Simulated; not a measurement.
# ZnH4C2O6 (ZnC2O4 with H2O): relaxation, part 2 of 2

This session takes ZnH4C2O6 (ZnC2O4 with H2O) and sets out to relax the crystal.

DFT PBE+D3(BJ), scalar-relativistic, plane waves, PAW. The steps go on from the part before.

## (4) Full relaxation

Input file input.yaml:

```yaml
crystal:
  lattice:
    - [5.8771442263, -2.7433195987, 0.0084879191]
    - [5.8771442263, 2.7433195987, 0.0084879191]
    - [-5.711971647, 0.0, 7.7355180772]
  atoms:
    - { symbol: Zn, position: [0.929567252, 0.070432748, 0.25] }
    - { symbol: Zn, position: [0.070432748, 0.929567252, 0.75] }
    - { symbol: H, position: [0.008839582, 0.3131816508, 0.1443117401] }
    - { symbol: H, position: [0.6868183492, 0.991160418, 0.3556882599] }
    - { symbol: H, position: [0.991160418, 0.6868183492, 0.8556882599] }
    - { symbol: H, position: [0.3131816508, 0.008839582, 0.6443117401] }
    - { symbol: H, position: [0.1464568888, 0.3797614268, 0.3498869445] }
    - { symbol: H, position: [0.6202385732, 0.8535431112, 0.1501130555] }
    - { symbol: H, position: [0.8535431112, 0.6202385732, 0.6501130555] }
    - { symbol: H, position: [0.3797614268, 0.1464568888, 0.8498869445] }
    - { symbol: C, position: [0.3769889599, 0.520687368, 0.1490791179] }
    - { symbol: C, position: [0.479312632, 0.6230110401, 0.3509208821] }
    - { symbol: C, position: [0.6230110401, 0.479312632, 0.8509208821] }
    - { symbol: C, position: [0.520687368, 0.3769889599, 0.6490791179] }
    - { symbol: O, position: [0.1350558247, 0.6873348816, 0.0748201965] }
    - { symbol: O, position: [0.3126651184, 0.8649441753, 0.4251798035] }
    - { symbol: O, position: [0.8649441753, 0.3126651184, 0.9251798035] }
    - { symbol: O, position: [0.6873348816, 0.1350558247, 0.5748201965] }
    - { symbol: O, position: [0.543667776, 0.2780160619, 0.0741917682] }
    - { symbol: O, position: [0.7219839381, 0.456332224, 0.4258082318] }
    - { symbol: O, position: [0.456332224, 0.7219839381, 0.9258082318] }
    - { symbol: O, position: [0.2780160619, 0.543667776, 0.5741917682] }
    - { symbol: O, position: [0.1180409035, 0.2334675991, 0.2412608786] }
    - { symbol: O, position: [0.7665324009, 0.8819590965, 0.2587391214] }
    - { symbol: O, position: [0.8819590965, 0.7665324009, 0.7587391214] }
    - { symbol: O, position: [0.2334675991, 0.1180409035, 0.7412608786] }
basis:
  ecutwfc: 420
kpoints:
  mp_grid: { grid: [4, 4, 4] }
hamiltonian:
  xc: pbe
  dispersion: d3bj
scf:
  occupations: { method: gaussian, width: 0.02 }
output:
  forces: true
  stress: true
  eigenvalues: true
  write_density: true
  write_potential: true
  elf: true
  volumetric_format: npy
relax:
  adjacent_minimum: "off"
  f_tol: 0.02
  max_steps: 70
  cell: { stress_tol: 0.1 }
```

On the command line:

```sh
> dft run input.yaml --threads 4 --pin off --max-ram 9216MiB --backend cpu --events-out ev --progress --plain --runs-dir out
```

Log:

```text
Warning: RAYON_NUM_THREADS=4 ignored (pool sized by the plan → 4); use --threads N
Engine: dft, x86_64-unknown-linux-gnu
Pseudopotentials: kind: paw
Pseudopotential: Zn, paw, valence charge 12, recommended cutoff 420 eV (normal), Zn.paw
Pseudopotential: H, paw, valence charge 1, recommended cutoff 420 eV (normal), H.paw
Pseudopotential: C, paw, valence charge 4, recommended cutoff 420 eV (normal), C.paw
Pseudopotential: O, paw, valence charge 6, recommended cutoff 420 eV (normal), O.paw
Functional definition: PBE
  parameter kappa = 0.804
  parameter beta = 0.06672455060314922
  exchange = pbe_x(kappa = kappa, mu = beta*pi^2/3)
  correlation = pbe_c(beta = beta)
Crystal: 26 atoms, lattice volume = 249.704 Å³
Basis set: ecut = 420 eV, 4873 PW (Γ), exchange–correlation on 90×90×144 points (8 copies of the dense FFT grid, shifted against one another)
Bands: 86, of which v1, the nominal top of the filled ones, is band 60 counted from 1 (59 counted from 0)
Symmetry: 4 space group operations
Space group: C2/c (ITA 15), of the structure as read, at distance tolerance 6.3e-5 Å
k-points: 24 of 64
Non-local potential: Zn, projectors of the file, l = 0: 2, l = 1: 2, l = 2: 3, l = 3: 1
Non-local potential: H, projectors of the file, l = 0: 2, l = 1: 1
Non-local potential: C, projectors of the file, l = 0: 2, l = 1: 2, l = 2: 1
Non-local potential: O, projectors of the file, l = 0: 2, l = 1: 2, l = 2: 1
PAW form: soft (Blöchl's): semilocal exchange-correlation on the pseudo side does not see the compensation charge
PAW one-centre angular grid: Zn, 590 points (default); XC on 64 Gauss nodes
PAW one-centre angular grid: H, 110 points (default); XC on 64 Gauss nodes
PAW one-centre angular grid: C, 110 points (default); XC on 64 Gauss nodes
PAW one-centre angular grid: O, 110 points (default); XC on 64 Gauss nodes
Initial density: superposition of atomic densities (neutral atoms: chi_scale 0, normalization atom), corrected by the library's trained network
Initial wavefunctions: pseudopotential atomic-orbital guess
Functional: x = pbe(κ = 0.804, μ = 0.2195149727645171), c = pbe(β = 0.06672455060314922)
SCF iter   1: F=—  HF=-14580.439910 eV  |F-HF|=—  |Δ(HF+E_count)|=         —  Δρ=4.10e-3  dr2=7.71e-2  ethr=1.77e-3  ⟨swp⟩=6.0  Hψ=8735  notcnv=0  defer=74
preconditioner: auto → Resta (q_TF=auto, 2.415 Å⁻¹)  ε∞=3.3  [insulator: Δε(μ)=3.311 eV  Ē_g=16.835 eV  σ=0.020 eV  W_gap=1.00  n_scr=62 (ndim 8)  ℏωp=25.7 eV  f_vac=0.154  D(μ)=0.00/eV (n_scr^D=0)  ε∞_Penn≈3.3]
SCF iter   2: F=—  HF=-14580.421895 eV  |F-HF|=—  |Δ(HF+E_count)|=   1.80e-2  Δρ=1.83e-3  dr2=1.09e-2  ethr=6.43e-5  ⟨swp⟩=2.8  Hψ=3877  notcnv=0  defer=463
SCF iter   3: F=—  HF=-14580.417639 eV  |F-HF|=—  |Δ(HF+E_count)|=   4.26e-3  Δρ=9.66e-4  dr2=2.79e-3  ethr=9.06e-6  ⟨swp⟩=2.0  Hψ=2846  notcnv=0  defer=463
SCF iter   4: F=—  HF=-14580.417094 eV  |F-HF|=—  |Δ(HF+E_count)|=   5.44e-4  Δρ=4.40e-4  dr2=4.58e-4  ethr=2.33e-6  ⟨swp⟩=2.0  Hψ=2652  notcnv=0  defer=463
SCF iter   5: F=—  HF=-14580.417036 eV  |F-HF|=—  |Δ(HF+E_count)|=   5.84e-5  Δρ=1.77e-4  dr2=7.12e-5  ethr=3.82e-7  ⟨swp⟩=2.0  Hψ=2705  notcnv=0  defer=463
SCF iter   6: F=—  HF=-14580.417189 eV  |F-HF|=—  |Δ(HF+E_count)|=   1.53e-4  Δρ=5.91e-5  dr2=7.12e-6  ethr=5.93e-8  ⟨swp⟩=2.0  Hψ=2897  notcnv=0  defer=463
SCF iter   7: F=—  HF=-14580.417194 eV  |F-HF|=—  |Δ(HF+E_count)|=   5.02e-6  Δρ=2.62e-5  dr2=1.15e-6  ethr=5.94e-9  ⟨swp⟩=2.0  Hψ=3041  notcnv=0  defer=463
SCF iter   8: F=—  HF=-14580.417194 eV  |F-HF|=—  |Δ(HF+E_count)|=   6.54e-8  Δρ=7.39e-6  dr2=1.24e-7  ethr=9.61e-10  ⟨swp⟩=2.0  Hψ=3041  notcnv=0  defer=463
SCF iter   9: F=-14580.417194 eV  HF=-14580.417194 eV  |F-HF|=2.28e-8  |Δ(HF+E_count)|=   1.04e-7  Δρ=4.46e-6  dr2=3.64e-8  ethr=8.33e-11  ⟨swp⟩=19.3  Hψ=17019  notcnv=0
SCF 1 converged in 9 iterations: F = -14580.417194 eV  dr2 = 3.64e-8
relax step   1: F+E_penalty+E_count = -14580.41719413 eV  Δ(F+E_penalty+E_count) = +0.000e0 eV  max|allowed force component| = 2.802e-2 eV/Å  Δτ_max = 0.0000 Å  P = +0.022 GPa  Ω = 249.704 Å³  (9 SCF iters, dr2 threshold 1.00e-7 eV, accepted)
[... 12 lines left out ...]
relax step   2: F+E_penalty+E_count = -14580.41794099 eV  Δ(F+E_penalty+E_count) = -7.469e-4 eV  max|allowed force component| = 2.043e-2 eV/Å  Δτ_max = 0.0026 Å  P = +0.016 GPa  Ω = 249.644 Å³  energy of the carried Pulay correction = +3.046e-4 eV  (6 SCF iters, dr2 threshold 1.29e-7 eV, accepted)
[... 11 lines left out ...]
relax step   3: F+E_penalty+E_count = -14580.41854675 eV  Δ(F+E_penalty+E_count) = -6.058e-4 eV  max|allowed force component| = 1.827e-2 eV/Å  Δτ_max = 0.0035 Å  P = -0.003 GPa  Ω = 249.584 Å³  energy of the carried Pulay correction = +6.109e-4 eV  (6 SCF iters, dr2 threshold 3.16e-8 eV, accepted)
[... 8 lines left out ...]
relax step   4: F+E_penalty+E_count = -14580.41750335 eV  Δ(F+E_penalty+E_count) = +1.043e-3 eV  max|allowed force component| = 1.825e-2 eV/Å  Δτ_max = 0.0000 Å  P = -0.008 GPa  Ω = 249.584 Å³  stress off target by 9.39e-2 GPa  SCF on the basis re-selected at this cell (its energy is not comparable with the rows above)  (4 SCF iters)
basis re-selected at this cell: Δ(F+E_penalty+E_count) = +1.043e-3 eV, ΔP = -0.005 GPa vs the last step (what re-selecting the basis moved, of the pressure what is left beyond the Pulay correction that the steps carried, after the strain that the cell walked since its last selection, with what the two solves' SCF thresholds leave and, on support functions, any second-order correction that the steps lacked; it is no measure of the basis error at this ecutwfc). This SCF's stress stands 9.39e-2 GPa from its target on what of the cell is left free (relax.cell.stress_tol is 1.00e-1 GPa) and its largest allowed force component is 1.82e-2 eV/Å (relax.f_tol is 2.00e-2 eV/Å): within both
SCF converged after 4 iterations
Free energy (F): -14580.417503 eV
Harris-Foulkes:  -14580.417503 eV  (|F-HF|=1.06e-8)
Internal energy: -14580.417503 eV  (E = F + TS)
E sigma→0 (E₀):  -14580.417503 eV
Fermi energy:    3.554171 eV
--- Per-component energies (eV) ---
  E_band       = -643.174264
  E_kinetic    = 2832.687126
  E_local      = -10853.986096  (includes V_loc(G=0)·N_el)
  E_nonlocal   = 1946.966280
  E_hartree    = 4131.500200
  E_xc         = -1409.125440
  E_vxc        = -1545.030920  (∫ρ·V_xc dr)
  E_paw        = -5974.582614  (= ΣΔE_a)
  E_vpaw       = -1286.831641  (= ΣTr[D̂ρ^β])
  E_aug_tail   = 0.019625  (compensation charges beyond the density's cutoff)
  E_ewald      = -5251.774513
  E_disp       = -2.122072  (pairwise vdW)
  E_smearing   = -0.000000  (= −TS)
  E_closure    = -0.000000  (closes the sum)
  Σ components = -14580.417503   (vs F -14580.417503, Δ=0.00e0)
--- Forces (eV/Å), atoms counted from 1 ---
  atom   1  Zn     0.00000000    -0.00174469    -0.00000000
  atom   2  Zn    -0.00000000     0.00174469     0.00000000
  atom   3  H      0.00191906    -0.00011703    -0.00742975
  atom   4  H     -0.00191906    -0.00011703     0.00742975
  atom   5  H     -0.00191906     0.00011703     0.00742975
  atom   6  H      0.00191906     0.00011703    -0.00742975
  atom   7  H      0.00162298     0.00264920     0.01419823
  atom   8  H     -0.00162298     0.00264920    -0.01419823
  atom   9  H     -0.00162298    -0.00264920    -0.01419823
  atom  10  H      0.00162298    -0.00264920     0.01419823
  atom  11  C      0.01824806     0.00038617     0.00376909
  atom  12  C     -0.01824806     0.00038617    -0.00376909
  atom  13  C     -0.01824806    -0.00038617    -0.00376909
  atom  14  C      0.01824806    -0.00038617     0.00376909
  atom  15  O     -0.00439427    -0.00828071    -0.00368371
  atom  16  O      0.00439427    -0.00828071     0.00368371
  atom  17  O      0.00439427     0.00828071     0.00368371
  atom  18  O     -0.00439427     0.00828071    -0.00368371
  atom  19  O     -0.00427593     0.00874035    -0.00620789
  atom  20  O      0.00427593     0.00874035     0.00620789
  atom  21  O      0.00427593    -0.00874035     0.00620789
  atom  22  O     -0.00427593    -0.00874035    -0.00620789
  atom  23  O     -0.01215922    -0.00216694    -0.00792524
  atom  24  O      0.01215922    -0.00216694     0.00792524
  atom  25  O      0.01215922     0.00216694     0.00792524
  atom  26  O     -0.01215922     0.00216694    -0.00792524
  max |Σ_I F_I| component: 1.73e-18 eV/Å
--- Stress (GPa, compression-positive) ---
       -0.002634       0.000000       0.003925
        0.000000      -0.093880      -0.000000
        0.003924      -0.000000       0.072592
  P = ⅓ Tr σ = -0.0080 GPa (-0.080 kbar)
--- Band table (eV; the first three rows and the last of 24) ---
  k-point 0: bands = ["-19.8133", "-19.7048", "-18.9640", "-18.8698", "-17.4396", "-17.4384", "-17.2770", "-17.2433", "-17.2016", "-17.1952", "-16.7383", "-16.7346", "-8.3056", "-8.2852", "-6.2396", "-5.7617", "-5.7598", "-5.7483", "-5.3788", "-5.2799", "-5.0533", "-4.4967", "-4.1458", "-3.8178", "-3.6641", "-3.5645", "-3.4694", "-3.4344", "-3.1749", "-3.1309", "-2.6099", "-2.5585", "-2.5554", "-2.2375", "-2.0108", "-2.0059", "-1.9923", "-1.9904", "-1.7260", "-1.5007", "-1.4249", "-1.4186", "-0.9444", "-0.7309", "-0.7249", "-0.5189", "-0.4064", "-0.1148", "-0.0560", "-0.0328", "0.3033", "0.4028", "0.5767", "0.5837", "0.6993", "0.7103", "1.2539", "1.7009", "1.8891", "1.9043", "5.1732", "5.4101", "6.7546", "8.3412", "8.7645", "8.8382", "9.7743", "10.0591", "10.9302", "11.1478", "11.7762", "12.0354", "12.0685", "12.2443", "12.3115", "12.8597", "13.0374", "13.2249", "13.2594", "13.3727", "13.7630", "13.8116", "13.8708", "14.0886", "14.3650", "14.5439"]
[... 3 lines left out ...]
--- Relaxed structure (3 steps of the walk, 3 accepted, 1 SCFs on fresh bases) ---
  F+E_penalty+E_count = -14580.41750335 eV   max|allowed force component| = 1.825e-2 eV/Å   (the final SCF, on the basis selected at the relaxed cell)
  cell:  # Å, volume = 249.5842 Å³
    - [5.875857289859906, -2.749016340806735, 0.012270865038504383]
    - [5.875857289859906, 2.749016340806735, 0.012270865038504383]
    - [-5.705710383621938, 1.8839011028581047e-20, 7.713798176259632]
  atoms:
    - { symbol: Zn, position: [0.9300274231229574, 0.06997257687704288, 0.25] }
    - { symbol: Zn, position: [0.06997257687704284, 0.9300274231229573, 0.7500000000000002] }
    - { symbol: H, position: [0.008348540156490294, 0.3131900236745067, 0.1441435002056486] }
    - { symbol: H, position: [0.6868099763254933, 0.9916514598435098, 0.35585649979435147] }
    - { symbol: H, position: [0.9916514598435098, 0.6868099763254933, 0.8558564997943515] }
    - { symbol: H, position: [0.3131900236745067, 0.00834854015649028, 0.6441435002056485] }
    - { symbol: H, position: [0.147314701080271, 0.37867892356667543, 0.35004394535261385] }
    - { symbol: H, position: [0.6213210764333247, 0.8526852989197292, 0.1499560546473862] }
    - { symbol: H, position: [0.8526852989197292, 0.6213210764333247, 0.6499560546473863] }
    - { symbol: H, position: [0.37867892356667543, 0.147314701080271, 0.8500439453526139] }
    - { symbol: C, position: [0.3772457278741316, 0.5200414101736586, 0.148958335748001] }
    - { symbol: C, position: [0.47995858982634154, 0.6227542721258684, 0.35104166425199906] }
    - { symbol: C, position: [0.6227542721258683, 0.47995858982634154, 0.8510416642519992] }
    - { symbol: C, position: [0.5200414101736586, 0.37724572787413163, 0.648958335748001] }
    - { symbol: O, position: [0.1356141530070153, 0.686263777381859, 0.07454578998265253] }
    - { symbol: O, position: [0.31373622261814116, 0.8643858469929848, 0.4254542100173475] }
    - { symbol: O, position: [0.8643858469929848, 0.31373622261814116, 0.9254542100173474] }
    - { symbol: O, position: [0.6862637773818591, 0.1356141530070154, 0.5745457899826527] }
    - { symbol: O, position: [0.5433599186851035, 0.2775322341922132, 0.07388119258601421] }
    - { symbol: O, position: [0.7224677658077867, 0.45664008131489664, 0.4261188074139859] }
    - { symbol: O, position: [0.45664008131489675, 0.7224677658077868, 0.926118807413986] }
    - { symbol: O, position: [0.2775322341922132, 0.5433599186851035, 0.5738811925860142] }
    - { symbol: O, position: [0.11793787632610257, 0.23298416699058347, 0.24106799925833378] }
    - { symbol: O, position: [0.7670158330094164, 0.8820621236738976, 0.2589320007416663] }
    - { symbol: O, position: [0.8820621236738977, 0.7670158330094166, 0.7589320007416663] }
    - { symbol: O, position: [0.2329841669905835, 0.11793787632610259, 0.7410679992583339] }
```

It took 88 s on 4 threads of Intel Xeon at 2.50GHz (Skylake/Cascade Lake), shared host; peak memory 1.1 GiB.

Step by step:

| step | energy from step 1 (eV/cell) | largest force component (eV/Å) | pressure (GPa) | volume (Å³) |
| --- | --- | --- | --- | --- |
| 1 | 0.0000 | 0.0280 | 0.02 | 249.70 |
| 2 | -0.0007 | 0.0204 | 0.02 | 249.64 |
| 3 | -0.0014 | 0.0183 | 0.00 | 249.58 |
| 4 | -0.0003 | 0.0182 | -0.01 | 249.58 |

Step 1 is the start. Step 4 repeats the geometry before it on a plane-wave basis chosen anew for that cell, so its energy need not be comparable with the rows above.

|  | before | after | change |
| --- | --- | --- | --- |
| a (Å) | 6.486 | 6.487 | 0.0 % |
| b (Å) | 6.486 | 6.487 | 0.0 % |
| c (Å) | 9.616 | 9.595 | -0.2 % |
| γ (°) | 50.04 | 50.14 | +0.2 % |
| volume (Å³/atom) | 9.60 | 9.60 | 0.0 % |
| shortest distance (Å) | 0.988 | 0.988 | 0.0 % |
| space group (0.01 Å) | C2/c | C2/c | same |

The run keeps the 4 symmetry operations of the start, so it could not have lowered the symmetry.

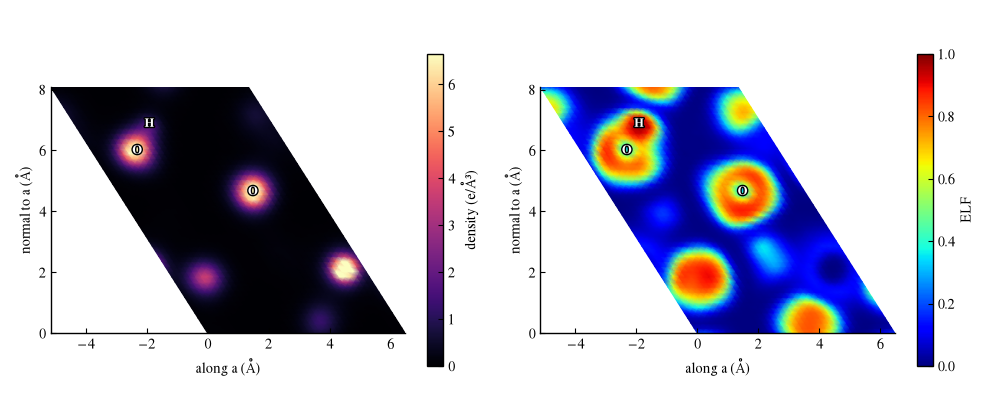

Density (left) and ELF (right) in a lattice plane of the grid's cell (edges 6.49 and 9.59 Å, at 0.136 of the third edge), which holds H and O. Only atoms in the plane are labelled; the density scale stops at 6.65 e/Å³. Both are smooth fields of the valence electrons: close to the nuclei they are not physical.

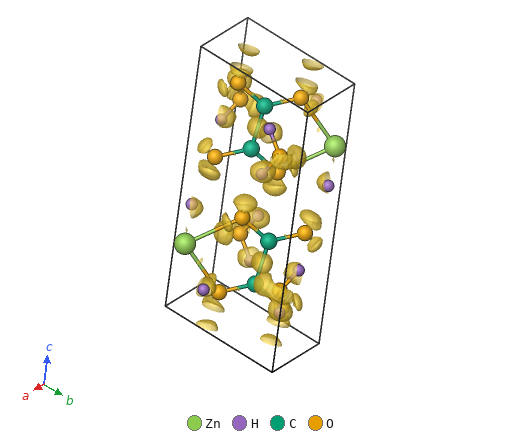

Surface of ELF = 0.85, drawn in one cell.

The highest ELF values outside the cores: 0.98 at H; 0.96 on the C–C line, 0.8 Å from C; 0.91 beside O, off the lines to its neighbours, 0.7 Å from O.

## (5) Summary of results

What follows sums up all 2 parts. Changes of volume or cell count from the first structure of part 1.

```
                   quantity                                                                        value
relaxed cell (conventional)  a = 11.752 Å, b = 5.498 Å, c = 9.595 Å, α = 90.00°, β = 126.37°, γ = 90.00°
       space group (0.01 Å)                                                                C2/c (No. 15)
                     volume                                                                 9.60 Å³/atom
```

What this shows: The volume hardly moved (+0.2 %).
